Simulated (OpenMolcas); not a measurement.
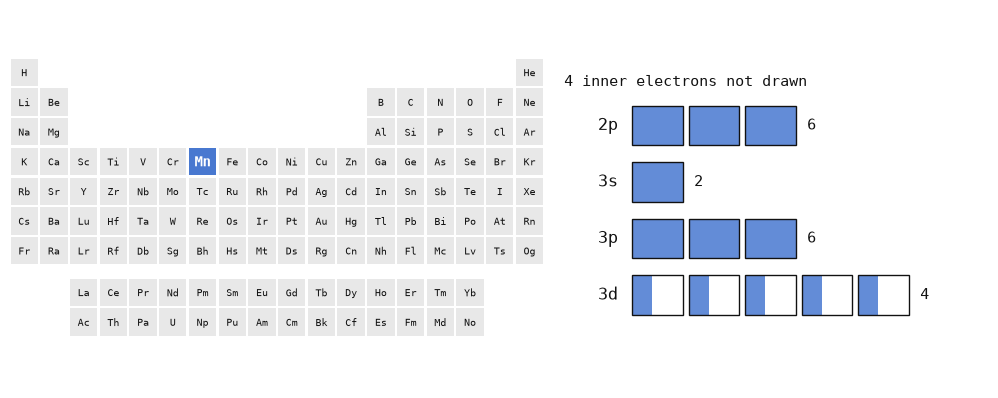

*Left, the place of manganese in the periodic table; right, the outer shells of the leading configuration of the lowest level: a box for each of the 2l + 1 orbitals, shaded by the share of the shell that is filled, with the electron count at the right.*

**Mn³⁺: multiconfigurational calculation**

Mn³⁺, among 4 point charges of −1.6 e at 2.09 Å, tetrahedron (Td), whose field is part of the energies. Computed at this level: state-averaged SS-CASPT2, IPEA shift 0.25, imaginary shift 0.1 hartree, closed shells 3s 3p correlated, active space 4 electrons in the shell 3d, basis ANO-RCC-VDZP, DKH2 scalar Hamiltonian, spin-orbit coupling by RASSI with atomic mean-field integrals (OpenMolcas).

## Input file
```
&GATEWAY
Coord
1

Mn 0.0 0.0 0.0
Basis=ANO-RCC-VDZP
Group=NoSym
NoMove
AngMom=0.0 0.0 0.0
AMFI
XField
4 Angstrom 0
1.206662 1.206662 1.206662 -1.600000
1.206662 -1.206662 -1.206662 -1.600000
-1.206662 1.206662 -1.206662 -1.600000
-1.206662 -1.206662 1.206662 -1.600000
&SEWARD
&RASSCF
FileOrb=start.orb
Symmetry=1
Spin=5
nActEl=4 0 0
Inactive=9
Ras2=5
CIRoot=5 5 1
SDav=5
CIMx=300
Iter=120 100
PrWF=0.3
OrbListing=Nothing
MaxOrb=0
>>> COPY $Project.JobIph JOB001
&RASSCF
FileOrb=start.orb
Symmetry=1
Spin=3
nActEl=4 0 0
Inactive=9
Ras2=5
CIRoot=45 45 1
SDav=45
CIMx=300
Iter=120 100
PrWF=0.3
OrbListing=Nothing
MaxOrb=0
>>> COPY $Project.JobIph JOB002
&RASSCF
FileOrb=start.orb
Symmetry=1
Spin=1
nActEl=4 0 0
Inactive=9
Ras2=5
CIRoot=50 50 1
SDav=50
CIMx=300
Iter=120 100
PrWF=0.3
OrbListing=Nothing
MaxOrb=0
>>> COPY $Project.JobIph JOB003
&RASSI
NrOfJobIphs=3 5 45 50
1 2 3 4 5
1 2 3 4 5 6 7 8 9 10 11 12 13 14 15 16 17 18 19 20 21 22 23 24 25 26 27
28 29 30 31 32 33 34 35 36 37 38 39 40 41 42 43 44 45
1 2 3 4 5 6 7 8 9 10 11 12 13 14 15 16 17 18 19 20 21 22 23 24 25 26 27
28 29 30 31 32 33 34 35 36 37 38 39 40 41 42 43 44 45 46 47 48 49 50
IphNames
JOB001
JOB002
JOB003
EJob
SpinOrbit
DIPRint=1.0
SOCoupling=1000.0
Subsets=2
Property=9
'ANGMOM' 1 'ANGMOM' 2 'ANGMOM' 3 'MLTPL  1' 1 'MLTPL  1' 2 'MLTPL  1' 3
'AMFI' 1 'AMFI' 2 'AMFI' 3
SOProperty=3
'ANGMOM' 1 'ANGMOM' 2 'ANGMOM' 3
>>> COPY JOB001 $Project.JobIph
&CASPT2
Multistate=5 1 2 3 4 5
NoMult
Frozen=5
IPEA=0.25
Imaginary=0.1
MaxIter=60
WThr=0.0 0.3 0.05
PrWF=0.5
NoMix
>>> COPY JOB002 $Project.JobIph
&CASPT2
Multistate=45 1 2 3 4 5 6 7 8 9 10 11 12 13 14 15 16 17 18 19 20 21 22
23 24 25 26 27 28 29 30 31 32 33 34 35 36 37 38 39 40 41 42 43 44 45
NoMult
Frozen=5
IPEA=0.25
Imaginary=0.1
MaxIter=60
WThr=0.0 0.3 0.05
PrWF=0.5
NoMix
>>> COPY JOB003 $Project.JobIph
&CASPT2
Multistate=50 1 2 3 4 5 6 7 8 9 10 11 12 13 14 15 16 17 18 19 20 21 22
23 24 25 26 27 28 29 30 31 32 33 34 35 36 37 38 39 40 41 42 43 44 45 46
47 48 49 50
NoMult
Frozen=5
IPEA=0.25
Imaginary=0.1
MaxIter=60
WThr=0.0 0.3 0.05
PrWF=0.5
NoMix
```

The file start.orb holds starting orbitals from an earlier step. A driver script formed the levels outside the program, from RASSI's spin-orbit matrix and the CASPT2 energies (for multi-state variants, the effective Hamiltonian), averaged over the components of each term or state. The log and the time are those of the CASPT2 step.

Hardware: 1 CPU thread, shared host.

## Log (extracts)
```
--- CASPT2 ---
Orbital specifications:
      -----------------------

      Symmetry species                           1
                                                 a
      Frozen orbitals                            5
      Inactive orbitals                          4
      Active orbitals                            5
      Secondary orbitals                        20
      Deleted orbitals                           0
      Number of basis functions                 34
Type of calculation                        SS-CASPT2
      Fock operator                              state-specific
      IPEA shift                                 0.25
      Real shift                                 0.00
      Imaginary shift                            0.10
      The input orbitals will be transformed to quasi-canonical
Reference energy:       -1160.2678004581
      E2 (Non-variational):      -0.2601877084
      Shift correction:          -0.0000736145
      E2 (Variational):          -0.2602613229
      Total energy:           -1160.5280617810
      Residual norm:              0.0000004149
      Reference weight:           0.96100
      Contributions to the CASPT2 correlation energy
      Active & Virtual Only:         -0.0321029466
      One Inactive Excited:          -0.1271024400
      Two Inactive Excited:          -0.1009823219
Reference energy:       -1160.2678004581
      E2 (Non-variational):      -0.2603264842
      Shift correction:          -0.0000739929
      E2 (Variational):          -0.2604004771
      Total energy:           -1160.5282009352
      Residual norm:              0.0000004421
      Reference weight:           0.96093
      Contributions to the CASPT2 correlation energy
      Active & Virtual Only:         -0.0321785888
      One Inactive Excited:          -0.1271452470
      Two Inactive Excited:          -0.1010026485
::    CASPT2 Root  1     Total energy:  -1160.52806178
::    CASPT2 Root  2     Total energy:  -1160.52820094
::    CASPT2 Root  3     Total energy:  -1160.52821115
::    CASPT2 Root  4     Total energy:  -1160.52241752
::    CASPT2 Root  5     Total energy:  -1160.52253157
--- CASPT2 ---
Orbital specifications:
      -----------------------

      Symmetry species                           1
                                                 a
      Frozen orbitals                            5
      Inactive orbitals                          4
      Active orbitals                            5
      Secondary orbitals                        20
      Deleted orbitals                           0
      Number of basis functions                 34
Type of calculation                        SS-CASPT2
      Fock operator                              state-specific
      IPEA shift                                 0.25
      Real shift                                 0.00
      Imaginary shift                            0.10
      The input orbitals will be transformed to quasi-canonical
Reference energy:       -1160.1627416199
      E2 (Non-variational):      -0.2638457821
      Shift correction:          -0.0000856709
      E2 (Variational):          -0.2639314530
      Total energy:           -1160.4266730729
      Residual norm:              0.0000001762
      Reference weight:           0.95947
      Contributions to the CASPT2 correlation energy
      Active & Virtual Only:         -0.0321876727
      One Inactive Excited:          -0.1348129869
      Two Inactive Excited:          -0.0968451225
Reference energy:       -1160.1627416199
      E2 (Non-variational):      -0.2638611539
      Shift correction:          -0.0000856472
      E2 (Variational):          -0.2639468011
      Total energy:           -1160.4266884210
      Residual norm:              0.0000001776
      Reference weight:           0.95947
      Contributions to the CASPT2 correlation energy
      Active & Virtual Only:         -0.0321929170
      One Inactive Excited:          -0.1348301869
      Two Inactive Excited:          -0.0968380500
::    CASPT2 Root  1     Total energy:  -1160.42667307
::    CASPT2 Root  2     Total energy:  -1160.42668842
::    CASPT2 Root  3     Total energy:  -1160.42643166
::    CASPT2 Root  4     Total energy:  -1160.42497765
::    CASPT2 Root  5     Total energy:  -1160.42501261
::    CASPT2 Root  6     Total energy:  -1160.42521148
::    CASPT2 Root  7     Total energy:  -1160.42364725
::    CASPT2 Root  8     Total energy:  -1160.42369875
::    CASPT2 Root  9     Total energy:  -1160.42371894
::    CASPT2 Root 10     Total energy:  -1160.42200401
::    CASPT2 Root 11     Total energy:  -1160.42195179
::    CASPT2 Root 12     Total energy:  -1160.42461331
::    CASPT2 Root 13     Total energy:  -1160.42466617
::    CASPT2 Root 14     Total energy:  -1160.42464006
::    CASPT2 Root 15     Total energy:  -1160.41765180
::    CASPT2 Root 16     Total energy:  -1160.41767758
::    CASPT2 Root 17     Total energy:  -1160.41750511
::    CASPT2 Root 18     Total energy:  -1160.41626138
::    CASPT2 Root 19     Total energy:  -1160.41612967
::    CASPT2 Root 20     Total energy:  -1160.41673188
::    CASPT2 Root 21     Total energy:  -1160.41554973
::    CASPT2 Root 22     Total energy:  -1160.40720321
::    CASPT2 Root 23     Total energy:  -1160.40720794
::    CASPT2 Root 24     Total energy:  -1160.40716140
::    CASPT2 Root 25     Total energy:  -1160.40346854
::    CASPT2 Root 26     Total energy:  -1160.40340780
::    CASPT2 Root 27     Total energy:  -1160.40127601
::    CASPT2 Root 28     Total energy:  -1160.40151277
::    CASPT2 Root 29     Total energy:  -1160.40128397
::    CASPT2 Root 30     Total energy:  -1160.40094213
--- CASPT2 ---
Orbital specifications:
      -----------------------

      Symmetry species                           1
                                                 a
      Frozen orbitals                            5
      Inactive orbitals                          4
      Active orbitals                            5
      Secondary orbitals                        20
      Deleted orbitals                           0
      Number of basis functions                 34
Type of calculation                        SS-CASPT2
      Fock operator                              state-specific
      IPEA shift                                 0.25
      Real shift                                 0.00
      Imaginary shift                            0.10
      The input orbitals will be transformed to quasi-canonical
Reference energy:       -1160.1128912426
      E2 (Non-variational):      -0.2621406349
      Shift correction:          -0.0000735837
      E2 (Variational):          -0.2622142187
      Total energy:           -1160.3751054613
      Residual norm:              0.0000002337
      Reference weight:           0.96116
      Contributions to the CASPT2 correlation energy
      Active & Virtual Only:         -0.0307954482
      One Inactive Excited:          -0.1360783962
      Two Inactive Excited:          -0.0952667906
Reference energy:       -1160.1107823673
      E2 (Non-variational):      -0.2642453003
      Shift correction:          -0.0000792321
      E2 (Variational):          -0.2643245324
      Total energy:           -1160.3751068997
      Residual norm:              0.0000004190
      Reference weight:           0.96009
      Contributions to the CASPT2 correlation energy
      Active & Virtual Only:         -0.0308560019
      One Inactive Excited:          -0.1390040761
      Two Inactive Excited:          -0.0943852224
::    CASPT2 Root  1     Total energy:  -1160.37510546
::    CASPT2 Root  2     Total energy:  -1160.37510690
::    CASPT2 Root  3     Total energy:  -1160.37550491
::    CASPT2 Root  4     Total energy:  -1160.37612134
::    CASPT2 Root  5     Total energy:  -1160.37423009
::    CASPT2 Root  6     Total energy:  -1160.37409607
::    CASPT2 Root  7     Total energy:  -1160.37415128
::    CASPT2 Root  8     Total energy:  -1160.37168635
::    CASPT2 Root  9     Total energy:  -1160.37204944
::    CASPT2 Root 10     Total energy:  -1160.37165326
::    CASPT2 Root 11     Total energy:  -1160.37029884
::    CASPT2 Root 12     Total energy:  -1160.36959194
::    CASPT2 Root 13     Total energy:  -1160.37027344
::    CASPT2 Root 14     Total energy:  -1160.37929033
::    CASPT2 Root 15     Total energy:  -1160.37838420
::    CASPT2 Root 16     Total energy:  -1160.37833699
::    CASPT2 Root 17     Total energy:  -1160.37858933
::    CASPT2 Root 18     Total energy:  -1160.37684464
::    CASPT2 Root 19     Total energy:  -1160.37701092
::    CASPT2 Root 20     Total energy:  -1160.37174074
::    CASPT2 Root 21     Total energy:  -1160.37187046
::    CASPT2 Root 22     Total energy:  -1160.37182090
::    CASPT2 Root 23     Total energy:  -1160.36707007
::    CASPT2 Root 24     Total energy:  -1160.33842117
::    CASPT2 Root 25     Total energy:  -1160.33823669
::    CASPT2 Root 26     Total energy:  -1160.33837719
::    CASPT2 Root 27     Total energy:  -1160.33183996
::    CASPT2 Root 28     Total energy:  -1160.33176572
::    CASPT2 Root 29     Total energy:  -1160.31133145
::    CASPT2 Root 30     Total energy:  -1160.30904062
```

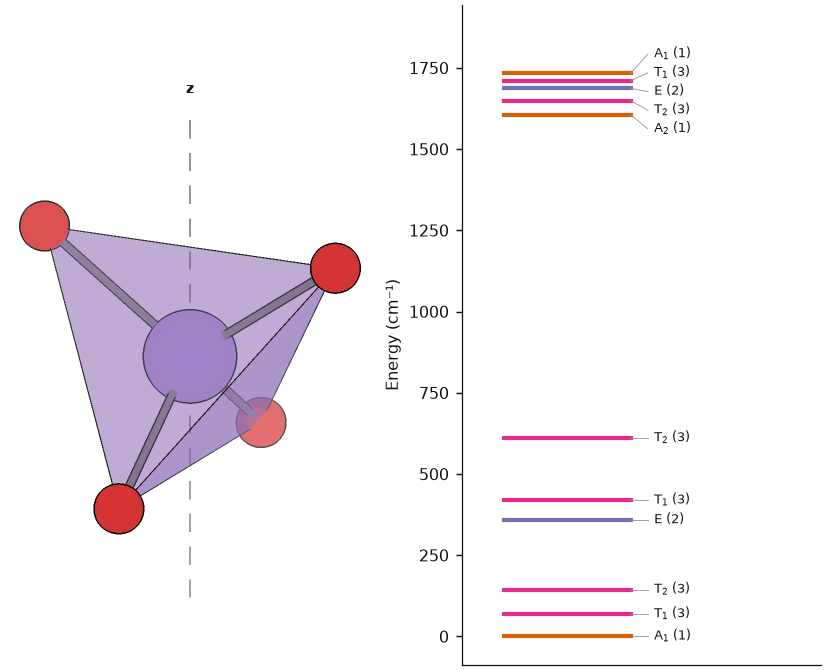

*Mn³⁺ (3d⁴) among 4 point charges of −1.6 e at 2.09 Å, arranged as: tetrahedron (Td), with its levels. Labels give the representation in O, Td, D4 or D3 as the site allows (double group for half-integer spin) where it could be assigned and, in brackets, the degeneracy; spin-free states, where drawn, share the zero of the spin-orbit levels.*

The ground level is A₁, non-degenerate, 100 % from states of spin multiplicity 5. The next level lies at 69 cm⁻¹ (T₁).

## Results in brief

- outcome: converged; degenerate states are split by up to 331 cm⁻¹
- energy of the lowest spin-free term: −1160.52816 hartree
- energy of the lowest spin-orbit level: −1160.52985 hartree
- CASPT2 correlation energy: −0.2604 hartree
- largest spread among components of a term: 330.7 cm⁻¹
- lowest reference weight: 0.946
- wall time: 26 s

## Remarks

The components of ³T1, which symmetry makes degenerate, are split by 331 cm⁻¹ in CASPT2, and those of 13 more by over 50 cm⁻¹. This is an artefact; the levels of such states rest on averages and are uncertain by about as much. To bear in mind: point charges lack covalency, field too small at true ligand charges.
